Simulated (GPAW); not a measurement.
# SnS2 (P6_3mc): changed settings of a GW run in GPAW

A base run on SnS2 (P6_3mc), then changed inputs.

Method: LDA and many-body steps on it, plane waves, in GPAW 26.7.0.

### 1. The structure

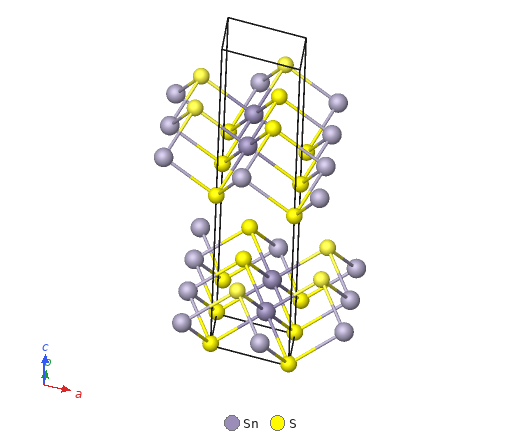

Start, viewed slightly off an axis; tin purple, sulfur yellow. 1×2×1 cells are drawn. Some periodic images of atoms are drawn too.

Coordinates:

```
Sn S
1.0
     3.67585    0.00000    0.00000
    -1.83792    3.18338    0.00000
     0.00000    0.00000   12.33895
Sn S
2 4
Cartesian
  0.0000 2.1223 7.7118
  1.8379 1.0611 1.5424
  1.8379 1.0611 9.1728
  0.0000 2.1223 3.0034
  0.0000 0.0000 0.0813
  0.0000 0.0000 6.2508
```

The cell and positions are those that the Materials Project relaxed with its own functionals (PBE, PBE+U or r2SCAN), kept fixed. This is not the form that SnS2 usually takes at ambient conditions.

### 2. Base

This step: GPAW 26.7.0; G0W0 on LDA, plane waves, PAW.

Now the one-shot GW correction: screening in the RPA, then the self-energy of the levels asked for.

run.py reads:

```python
import json
import numpy as np
from gpaw.mpi import world
from gpaw.response.g0w0 import G0W0

gw = G0W0('full.gpw',
    filename='gw',
    kpts=[0, 1],
    bands=(24, 28),
    ecut=30,
    nbands=53,
    integrate_gamma='WS',
    ppa=True)
gw.calculate()
res = {mode: {k: v for k, v in r.items() if k != 'sigma_eskwn'}
       for mode, r in gw.all_results.items()}

if world.rank == 0:
    with open('result.json', 'w') as f:
        json.dump(res, f, default=lambda x: x.tolist())
```

Command:

```sh
mpirun -n 4 gpaw python run.py
```

Numbers of over 12 decimals in the logs are rounded to 6 here.

What it wrote:

```text
Using integrator: PointIntegrator
FrequencyGridDescriptor(from 0.000+0.000j to 0.000+27.211j eV, 2 points)
Nonperiodic BCs:  [False False False]
Using integrator: PointIntegrator
FrequencyGridDescriptor(from 0.000+0.000j to 0.000+27.211j eV, 2 points)
Nonperiodic BCs:  [False False False]
  ___  _ _ _
 |   || | | |
 | | || | | |
 |__ ||_____|
 |___|

BZ k-points: Symmetries present (total): 6

  [... matrices ...]
9 k-points: 3 x 3 x 1 Monkhorst-Pack grid
3 k-points in the irreducible part of the Brillouin zone
       k-points in crystal coordinates                weights
   0:     0.00000000    0.00000000    0.00000000          1/9
   1:     0.33333333    0.00000000    0.00000000          6/9
   2:     0.33333333    0.33333333    0.00000000          2/9

Distributing spins, k-points and bands (1 x 2 x 4) over 4 processes
Number of blocks: 1

Quasi particle states:
k-points (IBZ indices): [0, 1]
Band range: (24, 28)
  [... matrices ...]
Computational parameters:
Plane wave cut-off: 30 eV
Number of bands: 53
Coulomb cutoff: None
Broadening: 0.1 eV

fxc modes: GW
Kernel: RPA
Using Godby-Needs plasmon-pole approximation:
  Fitting energy: i*E0, E0 = 1.000 Hartree
Summing all q:

Calculating screened Coulomb potential
No Coulomb truncation
FrequencyGridDescriptor(from 0.000+0.000j to 0.000+27.211j eV, 2 points)
Removing empty qpoint cache files...

Calculating chi0 body with:
    Ground state adapter containing:
    Number of spins: 1
    Number of kpoints: 9
    Number of irreducible kpoints: 3
    Number of completely occupied states: 26
    Number of partially occupied states: 26
    Occupied states memory: 8.098022 M / cpu

    Linear response parametrization:
    q_c: [0.0, 0.0, 0.0]
    Number of frequency points: 2
    Planewave cutoff: 30.0
    Number of bands: 53
    Number of planewaves: 53
    Broadening (eta): 1e-06
    comm.size: 4
    kncomm.size: 4
    blockcomm.size: 1

    Memory estimate of potentially large arrays:
        chi0_wGG: 0.085724 M / cpu
Integrating chi0 body.

Symmetries of q_c:
    Direct symmetries (Uq -> q): 6
    Indirect symmetries (TUq -> q): 6
In total 12 allowed symmetries.

  [... matrices ...]
3 groups of equivalent kpoints. 66.666667% reduction.

Integral kind: response function
Integrating chi0 head and wings.

Symmetries of q_c:
    Direct symmetries (Uq -> q): 6
    Indirect symmetries (TUq -> q): 6
In total 12 allowed symmetries.

  [... matrices ...]
3 groups of equivalent kpoints. 66.666667% reduction.

Integral kind: response function wings

Calculating chi0 body with:
    Ground state adapter containing:
    Number of spins: 1
    Number of kpoints: 9
    Number of irreducible kpoints: 3
    Number of completely occupied states: 26
    Number of partially occupied states: 26
    Occupied states memory: 8.098022 M / cpu

[... the further q-points ...]

Results:
f:      Occupation numbers
eps:     KS-eigenvalues [eV]
vxc:     KS vxc [eV]
exx:     Exact exchange [eV]
sigma:   Self-energies [eV]
dsigma:  Self-energy derivatives
Z:       Renormalization factors
qp:      QP-energies [eV]

k-point 0 (0): (0.000, 0.000, 0.000)                GW
band       f     eps     vxc     exx   sigma  dsigma       Z      qp
                                                                   GW
  24   1.000   3.499 -16.163 -18.616   3.112  -0.282   0.780   4.013
  25   1.000   3.579 -15.639 -18.318   3.330  -0.287   0.777   4.084
  26   0.000   5.401 -15.600 -11.199  -2.255  -0.228   0.814   7.149
  27   0.000   6.420 -16.598 -11.933  -2.200  -0.238   0.808   8.411

k-point 1 (1): (0.333, 0.000, 0.000)                GW
band       f     eps     vxc     exx   sigma  dsigma       Z      qp
                                                                   GW
  24   1.000   3.461 -15.548 -18.180   3.209  -0.286   0.778   3.911
  25   1.000   3.511 -16.026 -18.476   3.084  -0.284   0.779   4.005
  26   0.000   5.397 -14.744 -10.546  -2.054  -0.239   0.807   7.128
  27   0.000   5.669 -14.909 -10.575  -2.124  -0.240   0.807   7.452
```

It took 5.7 s on 4 MPI ranks of Arm Neoverse V2, shared host; peak memory 1.2 GiB.

This step gave:

```yaml
g0w0_gap_on_the_points_computed: 3.044 eV
least_direct_g0w0_gap_on_the_computed_points: 3.065 eV
z_at_the_valence_top: 0.7768
z_at_the_conduction_bottom: 0.8071
starting_gap_on_the_mesh: 1.819 eV
k_of_the_valence_top: 0, 0, 0
k_of_the_conduction_bottom: 0.3333, 0, 0
```

The gap on the mesh goes from 1.82 eV to 3.04 eV, a correction of +1.23 eV.

### 3. Fewer bands

Changes to run.py since step 2:

```diff
@@ -9,4 +9,4 @@
     bands=(24, 28),
-    ecut=30,
-    nbands=53,
+    ecut=40,
+    nbands=30,
     integrate_gamma='WS',
```

Command:

```sh
mpirun -n 4 gpaw python run.py
```

What it wrote:

```text
Using integrator: PointIntegrator
FrequencyGridDescriptor(from 0.000+0.000j to 0.000+27.211j eV, 2 points)
Nonperiodic BCs:  [False False False]
Using integrator: PointIntegrator
FrequencyGridDescriptor(from 0.000+0.000j to 0.000+27.211j eV, 2 points)
Nonperiodic BCs:  [False False False]
  ___  _ _ _
 |   || | | |
 | | || | | |
 |__ ||_____|
 |___|

BZ k-points: Symmetries present (total): 6

  [... matrices ...]
9 k-points: 3 x 3 x 1 Monkhorst-Pack grid
3 k-points in the irreducible part of the Brillouin zone
       k-points in crystal coordinates                weights
   0:     0.00000000    0.00000000    0.00000000          1/9
   1:     0.33333333    0.00000000    0.00000000          6/9
   2:     0.33333333    0.33333333    0.00000000          2/9

Distributing spins, k-points and bands (1 x 2 x 4) over 4 processes
Number of blocks: 1

Quasi particle states:
k-points (IBZ indices): [0, 1]
Band range: (24, 28)
  [... matrices ...]
Computational parameters:
Plane wave cut-off: 40 eV
Number of bands: 30
Coulomb cutoff: None
Broadening: 0.1 eV

fxc modes: GW
Kernel: RPA
Using Godby-Needs plasmon-pole approximation:
  Fitting energy: i*E0, E0 = 1.000 Hartree
Summing all q:

Calculating screened Coulomb potential
No Coulomb truncation
FrequencyGridDescriptor(from 0.000+0.000j to 0.000+27.211j eV, 2 points)
Removing empty qpoint cache files...

Calculating chi0 body with:
    Ground state adapter containing:
    Number of spins: 1
    Number of kpoints: 9
    Number of irreducible kpoints: 3
    Number of completely occupied states: 26
    Number of partially occupied states: 26
    Occupied states memory: 8.098022 M / cpu

    Linear response parametrization:
    q_c: [0.0, 0.0, 0.0]
    Number of frequency points: 2
    Planewave cutoff: 40.0
    Number of bands: 30
    Number of planewaves: 79
    Broadening (eta): 1e-06
    comm.size: 4
    kncomm.size: 4
    blockcomm.size: 1

    Memory estimate of potentially large arrays:
        chi0_wGG: 0.190460 M / cpu
Integrating chi0 body.

Symmetries of q_c:
    Direct symmetries (Uq -> q): 6
    Indirect symmetries (TUq -> q): 6
In total 12 allowed symmetries.

  [... matrices ...]
3 groups of equivalent kpoints. 66.666667% reduction.

Integral kind: response function
Integrating chi0 head and wings.

Symmetries of q_c:
    Direct symmetries (Uq -> q): 6
    Indirect symmetries (TUq -> q): 6
In total 12 allowed symmetries.

  [... matrices ...]
3 groups of equivalent kpoints. 66.666667% reduction.

Integral kind: response function wings

Calculating chi0 body with:
    Ground state adapter containing:
    Number of spins: 1
    Number of kpoints: 9
    Number of irreducible kpoints: 3
    Number of completely occupied states: 26
    Number of partially occupied states: 26
    Occupied states memory: 8.098022 M / cpu

[... the further q-points ...]

Results:
f:      Occupation numbers
eps:     KS-eigenvalues [eV]
vxc:     KS vxc [eV]
exx:     Exact exchange [eV]
sigma:   Self-energies [eV]
dsigma:  Self-energy derivatives
Z:       Renormalization factors
qp:      QP-energies [eV]

k-point 0 (0): (0.000, 0.000, 0.000)                GW
band       f     eps     vxc     exx   sigma  dsigma       Z      qp
                                                                   GW
  24   1.000   3.499 -16.163 -18.616   3.245  -0.321   0.757   4.098
  25   1.000   3.579 -15.639 -18.318   3.401  -0.329   0.752   4.122
  26   0.000   5.401 -15.600 -11.199  -1.326  -0.236   0.809   7.889
[...]
k-point 1 (1): (0.333, 0.000, 0.000)                GW
band       f     eps     vxc     exx   sigma  dsigma       Z      qp
                                                                   GW
[...]
26   0.000   5.397 -14.744 -10.546  -1.139  -0.241   0.806   7.862
  27   0.000   5.669 -14.909 -10.575  -1.174  -0.240   0.807   8.219
```

Run time: 4.4 s. Hardware: 4 MPI ranks; peak memory 1.2 GiB; 17 s of CPU time.

Numbers from this step:

```
G0W0 gap on the points computed              : 3.740 eV
least direct G0W0 gap on the computed points : 3.753 eV
Z at the valence top                         : 0.7525
Z at the conduction bottom                   : 0.8055
starting gap on the mesh                     : 1.819 eV
k of the valence top                         : 0, 0, 0
k of the conduction bottom                   : 0.3333, 0, 0
```

### 4. More bands than the file holds

Changes to run.py since step 3:

```diff
@@ -10,3 +10,3 @@
     ecut=40,
-    nbands=30,
+    nbands=1011,
     integrate_gamma='WS',
```

Command:

```sh
mpirun -n 4 gpaw python run.py
```

What it wrote:

```text
Using integrator: PointIntegrator
FrequencyGridDescriptor(from 0.000+0.000j to 0.000+27.211j eV, 2 points)
Nonperiodic BCs:  [False False False]
Using integrator: PointIntegrator
FrequencyGridDescriptor(from 0.000+0.000j to 0.000+27.211j eV, 2 points)
Nonperiodic BCs:  [False False False]
  ___  _ _ _
 |   || | | |
 | | || | | |
 |__ ||_____|
 |___|

BZ k-points: Symmetries present (total): 6

  [... matrices ...]
9 k-points: 3 x 3 x 1 Monkhorst-Pack grid
3 k-points in the irreducible part of the Brillouin zone
       k-points in crystal coordinates                weights
   0:     0.00000000    0.00000000    0.00000000          1/9
   1:     0.33333333    0.00000000    0.00000000          6/9
   2:     0.33333333    0.33333333    0.00000000          2/9

Distributing spins, k-points and bands (1 x 2 x 4) over 4 processes
Number of blocks: 1

Quasi particle states:
k-points (IBZ indices): [0, 1]
Band range: (24, 28)
  [... matrices ...]
Computational parameters:
Plane wave cut-off: 40 eV
Number of bands: 1011
Coulomb cutoff: None
Broadening: 0.1 eV

fxc modes: GW
Kernel: RPA
Using Godby-Needs plasmon-pole approximation:
  Fitting energy: i*E0, E0 = 1.000 Hartree
Summing all q:

Calculating screened Coulomb potential
No Coulomb truncation
FrequencyGridDescriptor(from 0.000+0.000j to 0.000+27.211j eV, 2 points)
Removing empty qpoint cache files...

Calculating chi0 body with:
    Ground state adapter containing:
    Number of spins: 1
    Number of kpoints: 9
    Number of irreducible kpoints: 3
    Number of completely occupied states: 26
    Number of partially occupied states: 26
    Occupied states memory: 8.098022 M / cpu

    Linear response parametrization:
    q_c: [0.0, 0.0, 0.0]
    Number of frequency points: 2
    Planewave cutoff: 40.0
    Number of bands: 1011
    Number of planewaves: 79
    Broadening (eta): 1e-06
    comm.size: 4
    kncomm.size: 4
    blockcomm.size: 1

    Memory estimate of potentially large arrays:
        chi0_wGG: 0.190460 M / cpu
Integrating chi0 body.

Symmetries of q_c:
    Direct symmetries (Uq -> q): 6
    Indirect symmetries (TUq -> q): 6
In total 12 allowed symmetries.

  [... matrices ...]
3 groups of equivalent kpoints. 66.666667% reduction.

Integral kind: response function

--- the script ended with ---
AssertionError: Increase GS-nbands or decrease chi0-nbands!
```

Run time: 12 s. Hardware: 4 MPI ranks; peak memory 1.1 GiB.

The run stopped with an error after 12 s.

The program's words: AssertionError: Increase GS-nbands or decrease chi0-nbands!

The fault put into this input: more bands than the file holds.

### 5. The runs together

Times are wall times on 4 MPI ranks of Arm Neoverse V2, shared host, good to a factor of about two.

```
        run   mesh  bands  screening cutoff (eV)  DFT gap (eV)  gap on the mesh (eV)  direct (eV)   time
       base  3×3×1     53                     30         1.819                 3.044        3.065  5.7 s
fewer bands  3×3×1     30                     40         1.819                 3.740        3.753  4.4 s
```

### 6. Outcome

```
base         : 3.044 eV
fewer bands  : 3.740 eV
known limits : not at the basis limit; no spin-orbit coupling; coarse k mesh
```

**Reading.** Fewer bands: +0.696 eV against base (keys changed: ecut_chi and nbands; the shift is their joint effect). Bands and cutoff are finite, so the gap is not at the basis limit. The miss can reach some tenths of an eV and take either sign; the mesh is an error of its own. These stock PAW sets were not made for GW. In the G0W0 runs levels were corrected at 2 k points alone, so a gap called «on the mesh» is the least over those, and an edge elsewhere would be missed. A denser mesh or path gives a starting gap of 1.24 eV: the GW mesh misses a band edge, so its gaps are not the fundamental one. The 3×3×1 mesh is coarse for this cell, which bears on the long-range parts of exchange and screening. The many-body steps are scalar-relativistic: spin-orbit coupling is not in them.

[Paths, hosts, dates, memory and timing lines, banners, echoed tables and standing remarks are left out of the program output.]

[Logs are printed without paths, hosts, clocks, repeated set-up lines and the standing remarks that a program may print on its own settings, such as how far it seeks lower states.]

[Runs of the session that timed out or met a known fault of the program may be left out.]

[Hosts, paths, dates, database ids (printed as entryN), source tags and the programs' standing remarks are cut or masked in the printed files.]
